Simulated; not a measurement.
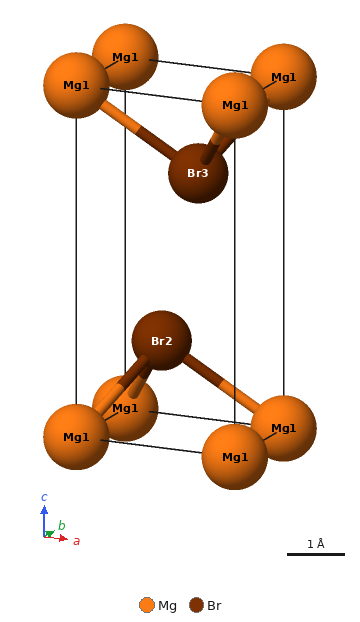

**Figure 1.** The structure (ball-and-stick view of the cell of the calculation, seen slightly off an axis; atoms are numbered from 1 in the order of the input).

## MgBr$_{2}$: GW calculation

System: MgBr$_{2}$ (P-3m1, 3 atoms in the cell).
Method: DFT, HSE06, plane waves, PAW, no spin polarisation (unnamed code).

The structure derives from an entry of the Crystallography Open Database. Some settings of this run were made unusual or wrong on purpose. The geometry comes from this level: r2scan-rvv10. Figures and captions count atoms from 1; the log counts them from 0 in places.

**The program's output**
```
Engine: dft, aarch64-unknown-linux-gnu
Pseudopotentials: kind: paw
Pseudopotential: Mg, paw, valence charge 10, recommended cutoff 420 eV (normal), Mg.paw
Pseudopotential: Br, paw, valence charge 7, recommended cutoff 420 eV (normal), Br.paw
Functional definition: HSE06
  parameter a = 0.25
  parameter omega = 0.11/bohr
  exchange = pbe_x - a*pbe_x_sr(omega) + a*exact_x_sr(omega)
  correlation = pbe_c
davidson cushion auto → on  (no smearing: the cushion is to keep the highest requested band from converging to the state above it; pin scf.eigensolver.cushion to override)
Crystal: 3 atoms, lattice volume = 79.543 Å³
Basis set: ecut = 420 eV, 1545 PW (Γ)
Bands: 16, of which v1, the nominal top of the filled ones, is band 12 counted from 1 (11 counted from 0)
Symmetry: 12 space group operations
Space group: P-3m1 (ITA 164), of the structure as read, at distance tolerance 4.3e-5 Å
k-points: 14 of 72
Non-local potential: Mg, projectors of the file, l = 0: 3, l = 1: 2, l = 2: 1
Non-local potential: Br, projectors of the file, l = 0: 2, l = 1: 2, l = 2: 2
PAW form: soft (Blöchl's): semilocal exchange-correlation on the pseudo side does not see the compensation charge
PAW frozen core: Mg, regenerated for the run's functional, and the local potential with it (the file was generated under x = pbe(κ = 0.804, μ = 0.2195149727645171), c = pbe(β = 0.06672455060314922))
PAW frozen core: Br, regenerated for the run's functional, and the local potential with it (the file was generated under x = pbe(κ = 0.804, μ = 0.2195149727645171), c = pbe(β = 0.06672455060314922))
PAW one-centre angular grid: Mg, 110 points (default); XC on 96 Gauss nodes
PAW one-centre angular grid: Br, 110 points (default); XC on 64 Gauss nodes
Initial density: superposition of atomic densities (neutral atoms: chi_scale 0, normalization atom), corrected by the library's trained network
Initial wavefunctions: pseudopotential atomic-orbital guess
Functional: x = pbe(κ = 0.804, μ = 0.2195149727645171), c = pbe(β = 0.06672455060314922), warm-up for x = pbe(κ = 0.804, μ = 0.2195149727645171) + 0.25 (exact − pbe) at short range (hse, ω = 0.20786987370883472 Å⁻¹), c = pbe(β = 0.06672455060314922); HSE06 as pw.x's `hse` composes it (authors' and Libxc's form: `xc: wpbeh`)
SCF iter   1: F=—  HF=-7494.632808 eV  |F-HF|=—  |Δ(HF+E_count)|=         —  Δρ=1.59e-3  dr2=2.63e-3  ethr=1.77e-3  ⟨swp⟩=9.3  Hψ=1122  notcnv=0
preconditioner: auto → none  [insulator: Δε(μ)=4.339 eV  Ē_g=11.901 eV  n_scr=22 (ndim 8)  ℏωp=16.7 eV  f_vac=0.040]
iter 2 solved again at ethr=2.82e-7 eV; its pass at ethr=1.10e-5 eV (dr2=6.78e-5 eV) is discarded
SCF iter   2: F=-7494.632243 eV  HF=-7494.632241 eV  |F-HF|=1.83e-6  |Δ(HF+E_count)|=   5.67e-4  Δρ=3.37e-4  dr2=6.94e-5  ethr=2.82e-7  ⟨swp⟩=3.5  Hψ=1311  notcnv=0  defer=3
SCF 1 stopped early in 2 iterations: F = -7494.632243 eV  dr2 = 6.94e-5
  greatest PAW one-centre occupation: 1.000 electrons in one spin orbital (limit 2), on the Mg atom at site 0 (counted from 0), in its partial waves of l = 0
Initial density: handed on by an earlier stage of this run
Initial wavefunctions: those handed on with the density
Functional: x = pbe(κ = 0.804, μ = 0.2195149727645171) + 0.25 (exact − pbe) at short range (hse, ω = 0.20786987370883472 Å⁻¹), c = pbe(β = 0.06672455060314922); HSE06 as pw.x's `hse` composes it (authors' and Libxc's form: `xc: wpbeh`)
Exchange kernel: α = 0.2500, screened, ω = 0.2079 Å⁻¹, Wigner–Seitz truncation, v(0) = 1027.6868 eV·Å³, q-mesh 6×6×2, nearest image of the exchange supercell L = 12.54 Å, pair-density grid 18×18×27, without the augmentation charges, whose exchange is taken in its separable form by FFT convolution over the k-point mesh (sized by the pseudopotential files, 24×24×45 at the most), smooth part of the exact exchange by density-matrix convolution
Frozen-core exchange: fock
SCF iter   1: F=—  HF=-7498.942402 eV  |F-HF|=—  |Δ(HF+E_count)|=         —  Δρ=3.91e-3  dr2=9.33e-3  ethr=2.89e-6  ⟨swp⟩=7.4  Hψ=1157  notcnv=0
preconditioner: auto → none  [insulator: Δε(μ)=5.568 eV  Ē_g=13.546 eV  n_scr=22 (ndim 8)  ℏωp=16.7 eV  f_vac=0.040]
SCF iter   2: F=—  HF=-7498.938929 eV  |F-HF|=—  |Δ(HF+E_count)|=   3.47e-3  Δρ=1.70e-3  dr2=1.75e-3  ethr=2.89e-6  ⟨swp⟩=4.0  Hψ=749  notcnv=0
SCF iter   3: F=—  HF=-7498.942141 eV  |F-HF|=—  |Δ(HF+E_count)|=   3.21e-3  Δρ=8.02e-4  dr2=5.93e-4  ethr=2.89e-6  ⟨swp⟩=4.0  Hψ=697  notcnv=0
SCF iter   4: F=—  HF=-7498.941950 eV  |F-HF|=—  |Δ(HF+E_count)|=   1.91e-4  Δρ=1.10e-4  dr2=1.48e-5  ethr=2.39e-6  ⟨swp⟩=3.0  Hψ=560  notcnv=0
SCF iter   5: F=—  HF=-7498.941991 eV  |F-HF|=—  |Δ(HF+E_count)|=   4.14e-5  Δρ=5.28e-5  dr2=5.38e-6  ethr=3.65e-8  ⟨swp⟩=3.8  Hψ=689  notcnv=0
SCF iter   6: F=-7498.941990 eV  HF=-7498.941990 eV  |F-HF|=3.33e-7  |Δ(HF+E_count)|=   1.10e-6  Δρ=1.82e-5  dr2=7.81e-7  ethr=2.09e-8  ⟨swp⟩=3.6  Hψ=626  notcnv=0
SCF 2 stopped early in 6 iterations: F = -7498.941990 eV  dr2 = 7.81e-7
hybrid outer 1: dexx = +4.400e-3 eV, tail = 3.74e-5 eV
Exchange kernel: α = 0.2500, screened, ω = 0.2079 Å⁻¹, Wigner–Seitz truncation, v(0) = 1027.6868 eV·Å³, q-mesh 6×6×2, nearest image of the exchange supercell L = 12.54 Å, pair-density grid 18×18×27, without the augmentation charges, whose exchange is taken in its separable form by FFT convolution over the k-point mesh (sized by the pseudopotential files, 24×24×45 at the most), smooth part of the exact exchange by density-matrix convolution
Frozen-core exchange: fock
SCF iter   1: F=—  HF=-7498.942436 eV  |F-HF|=—  |Δ(HF+E_count)|=         —  Δρ=3.43e-5  dr2=6.84e-7  ethr=7.80e-7  ⟨swp⟩=2.0  Hψ=504  notcnv=0
preconditioner: auto → none  [insulator: Δε(μ)=5.588 eV  Ē_g=13.546 eV  n_scr=22 (ndim 8)  ℏωp=16.7 eV  f_vac=0.043]
SCF iter   2: F=—  HF=-7498.942436 eV  |F-HF|=—  |Δ(HF+E_count)|=   6.79e-7  Δρ=1.99e-5  dr2=1.69e-7  ethr=2.02e-9  ⟨swp⟩=4.1  Hψ=844  notcnv=0
SCF iter   3: F=-7498.942436 eV  HF=-7498.942436 eV  |F-HF|=3.46e-8  |Δ(HF+E_count)|=   3.52e-8  Δρ=7.36e-6  dr2=5.89e-8  ethr=6.51e-10  ⟨swp⟩=3.0  Hψ=671  notcnv=0
SCF 3 converged in 3 iterations: F = -7498.942436 eV  dr2 = 5.89e-8
```

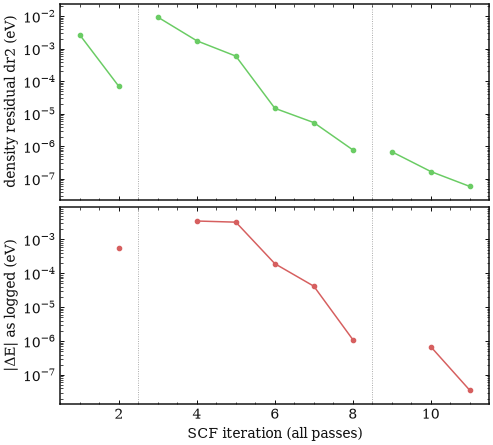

**Figure 2.** Convergence of the self-consistent field: density residual dr2 and size of the energy change against the SCF iteration. The run starts with a semilocal functional; after that each stretch between dotted lines is one SCF of the hybrid functional between two exact rebuilds of the exchange operator by the outer loop. Early passes are stopped at a loose threshold. The passes take 2, 6 and 3 iterations.

```
hybrid outer 2: dexx = +3.116e-7 eV, tail = 1.46e-7 eV, Δε = 1.58e-3 eV (about 1.24e-4 eV left of the loop's levels)
NSCF: frozen V_eff on 14 k-points
Exchange-term sweep: 0 of 14 (spin, k) points
Exchange-term sweep: 1 of 14 (spin, k) points
Exchange-term sweep: 2 of 14 (spin, k) points
Exchange-term sweep: 3 of 14 (spin, k) points
Exchange-term sweep: 4 of 14 (spin, k) points
Exchange-term sweep: 5 of 14 (spin, k) points
Exchange-term sweep: 6 of 14 (spin, k) points
Exchange-term sweep: 7 of 14 (spin, k) points
Exchange-term sweep: 8 of 14 (spin, k) points
Exchange-term sweep: 9 of 14 (spin, k) points
Exchange-term sweep: 10 of 14 (spin, k) points
Exchange-term sweep: 11 of 14 (spin, k) points
Exchange-term sweep: 12 of 14 (spin, k) points
Exchange-term sweep: 13 of 14 (spin, k) points
Exchange-term sweep: 14 of 14 (spin, k) points
G₀W₀ screening: q 1/14
G₀W₀ screening: q 2/14 (q-point 11)
G₀W₀ screening: q 3/14 (q-point 12)
G₀W₀ screening: q 4/14 (q-point 3)
G₀W₀ screening: q 5/14 (q-point 4)
G₀W₀ screening: q 6/14 (q-point 5)
G₀W₀ screening: q 7/14 (q-point 6)
G₀W₀ screening: q 8/14 (q-point 9)
G₀W₀ screening: q 9/14 (q-point 10)
G₀W₀ screening: q 10/14 (q-point 7)
G₀W₀ screening: q 11/14 (q-point 8)
G₀W₀ screening: q 12/14 (q-point 13)
G₀W₀ screening: q 13/14 (q-point 14)
G₀W₀ screening: q 14/14 (q-point 2)
G₀W₀ self-energy: k 1/12
G₀W₀ self-energy: k 2/12
G₀W₀ self-energy: k 3/12
G₀W₀ self-energy: k 4/12
G₀W₀ self-energy: k 5/12
G₀W₀ self-energy: k 6/12
G₀W₀ self-energy: k 7/12
G₀W₀ self-energy: k 8/12
G₀W₀ self-energy: k 9/12
G₀W₀ self-energy: k 10/12
G₀W₀ self-energy: k 11/12
G₀W₀ self-energy: k 12/12
hybrid SCF converged: 2 outer / 9 inner (+2 warm-up), last move |dexx| = 3.12e-7 eV, tail = 1.46e-7 eV
Stability not checked: this state was not tested for a lower state beside it, because the functional holds exact exchange (a hybrid, or Hartree-Fock), whose exchange loop this test does not read (fock_operator; see scf.lower_state_search)
Free energy (F): -7498.942437 eV
Frozen-core exchange: fock
Harris-Foulkes:  -7498.942437 eV  (|F-HF|=3.46e-8)
Internal energy: -7498.942437 eV  (E = F + TS)
E sigma→0 (E₀):  -7498.942437 eV
Fermi energy:    1.938385 eV
--- Per-component energies (eV) ---
  E_band       = -454.365912
  E_kinetic    = 343.860822
  E_local      = -2386.243698  (includes V_loc(G=0)·N_el)
  E_nonlocal   = 234.833855
  E_hartree    = 852.083794
  E_xc         = -441.129237
  E_vxc        = -197.648300  (∫ρ·V_xc dr)
  E_exx        = -78.045103  (= α·E_x^exact, valence–valence)
  E_paw        = -4829.584415  (= ΣΔE_a)
  E_vpaw       = 2.757855  (= ΣTr[D̂ρ^β])
  E_aug_tail   = -0.000005  (compensation charges beyond the density's cutoff)
  E_ewald      = -1193.957132
  E_core_change = -0.761317  (= ΣΔE_core)
  E_smearing   = -0.000000  (= −TS)
  E_closure    = 0.000000  (closes the sum)
  Σ components = -7498.942437   (vs F -7498.942437, Δ=0.00e0)
--- Band table (eV; the first three rows and the last of 14) ---
  k-point 0: bands = ["-77.2374", "-42.1367", "-42.1347", "-42.1347", "-13.1231", "-12.3642", "-1.7676", "1.3217", "1.3217", "1.7711", "1.7711", "1.9384", "7.5261", "9.0512"]
  k-point 1: bands = ["-77.2374", "-42.1367", "-42.1347", "-42.1347", "-12.9743", "-12.5497", "-0.9075", "0.5515", "1.4101", "1.4101", "1.6774", "1.6774", "8.7725", "9.0711"]
  k-point 2: bands = ["-77.2373", "-42.1366", "-42.1357", "-42.1350", "-12.9765", "-12.2999", "-1.5537", "0.3959", "0.9382", "1.0491", "1.6984", "1.8401", "8.5902", "9.9421"]
  k-point 13: bands = ["-77.2372", "-42.1374", "-42.1374", "-42.1361", "-12.2291", "-12.2291", "-1.2711", "-1.0265", "-1.0265", "-0.3055", "1.3464", "1.3464", "9.9304", "10.6346"]
  guard bands above this table: 2 of the run's 16 bands. The solve was not asked for them (output.publish_guard_bands: true or output.eigenvalues: true publishes all)
--- G₀W₀: contour deformation, 5 samples at zero and on the imaginary axis and 1 off it, 72 q-points, 8 empty bands' worth ---
  eigenvalues of the whole cell's RPA ε∞ on this k-mesh (on a slab, of 1 + 4πα/V) = 2.5529, 2.8235, 2.8235; static W/v taken at q = 0 is 0.373888
  bands read: the sum over 20 bands ends inside a degenerate multiplet in 1 slot, whose members it reads at an even weight; the widest, k=12: bands 20 to 21 (counted from 1) at 1/2 each
  gw.qp_kpoints: band_edges: 12 of 14 stored k-points solved, in 1 pass; an edge of the gap read off the rows below is read off those points alone
    valence top: of the k-points left out ik 9 came nearest to being solved in a further pass, in band 12 (counted from 1, as in the quasiparticle table): it holds the edge there only if its correction is more favourable than any solved in that band by at least 0.655 eV; those differ by 0.207 eV
    conduction bottom: of the k-points left out ik 10 came nearest to being solved in a further pass, in band 13 (counted from 1, as in the quasiparticle table): it holds the edge there only if its correction is more favourable than any solved in that band by at least 1.632 eV; those differ by 0.575 eV
    ik  band        ε_KS         Σx   Σc(E_QP)       V_xc       Z   E_QP_lin       E_QP  E_QP is
     0    12      1.9384   -20.2077     2.7846   -17.3903  0.8437     1.9056     1.9056  root
     0    13      7.5261    -6.8414    -2.2012   -10.7224  0.8762     9.2241     9.2058  root
     1    12      1.6774   -19.9965     2.7286   -17.2225  0.8436     1.6320     1.6320  root
     1    13      8.7725    -7.5550    -2.1967   -11.7199  0.8726    10.7688    10.7407  root
     2    12      1.8401   -20.1284     2.7862   -17.2923  0.8428     1.7901     1.7901  root
     2    13      8.5902    -7.5924    -2.1783   -11.6314  0.8727    10.4756    10.4508  root
     3    12      1.5555   -19.8692     2.7466   -17.0580  0.8426     1.4909     1.4909  root
     3    13      9.3096    -7.8190    -2.2137   -12.1275  0.8693    11.4388    11.4044  root
     4    12      1.4898   -19.8410     2.7603   -17.0116  0.8420     1.4207     1.4207  root
     4    13      8.9762    -6.1578    -2.1415   -10.2705  0.8747    10.9754    10.9474  root
     5    12      1.2902   -19.6423     2.7765   -16.7553  0.8402     1.1796     1.1797  root
     5    13      8.8238    -6.5360    -2.1463   -10.6623  0.8737    10.8320    10.8038  root
     6    12      1.3782   -19.7627     2.7746   -16.9009  0.8410     1.2910     1.2911  root
     6    13      8.5330    -5.9127    -2.1054    -9.9287  0.8762    10.4685    10.4435  root
     7    12      1.1596   -19.5471     2.7914   -16.6236  0.8390     1.0274     1.0275  root
     7    13      8.4275    -6.3269    -2.1187   -10.3663  0.8749    10.3735    10.3482  root
     8    12      1.6180   -19.8978     2.7938   -17.0183  0.8413     1.5322     1.5323  root
     8    13      9.6463    -8.1031    -2.2456   -12.5264  0.8660    11.8637    11.8239  root
    11    12      1.3361   -19.6891     2.8083   -16.7492  0.8392     1.2043     1.2045  root
    11    13      9.2313    -7.1271    -2.1602   -11.3539  0.8708    11.3304    11.2979  root
    12    12      0.7166   -19.0661     2.8539   -15.9728  0.8336     0.4767     0.4773  root
    12    13      9.0046    -6.0851    -2.1133   -10.1318  0.8749    10.9647    10.9379  root
    13    12      1.3464   -19.7727     2.8149   -16.8387  0.8391     1.2271     1.2272  root
    13    13      9.9304    -7.9597    -2.2457   -12.4607  0.8647    12.2297    12.1856  root
```

The run was set up as follows.

**Input file**
```yaml
crystal:
  lattice:
    - [3.8272282002, 0.0, 0.0]
    - [-1.9136141001, 3.3144768474, 0.0]
    - [0.0, 0.0, 6.2704687788]
  atoms:
    - { symbol: Mg, position: [0.0, 0.0, 0.0] }
    - { symbol: Br, position: [0.3333333333, 0.6666666667, 0.2391986171] }
    - { symbol: Br, position: [0.6666666667, 0.3333333333, 0.7608013829] }
kpoints:
  mp_grid: { grid: [6, 6, 2] }
hamiltonian:
  xc: hse06
scf:
  occupations: { method: fixed }
gw:
  n_empty_bands: 8
  ecut_chi: 80
  qp_bands: [v1, c1]
  qp_kpoints: band_edges
  screening: { model: contour_deformation }
```

Launched with:
```bash
dft run input.yaml --threads 4 --pin off --max-ram 3686MiB --backend cpu --events-out ev --progress --plain --runs-dir out
```

**Outcome**

```tsv
quantity	value
outcome	converged
space group (tolerance 0.01 Å)	P-3m1 (164)
electrons treated	24
free energy	−7498.9424 eV
Fermi energy	1.938 eV
gap on the k-point mesh	5.59 eV
quasiparticle gap on the mesh	7.30 eV
hardware	4 threads of an Arm (aarch64) CPU, shared host
wall time	16 s (CPU time 53 s)
peak memory	1.2 GiB
```

**What went wrong**

Some settings of this run were drawn to be unusual or wrong. It converged; results that depend on the unusual settings are not reference values. The GW levels are not extrapolated in basis or mesh.
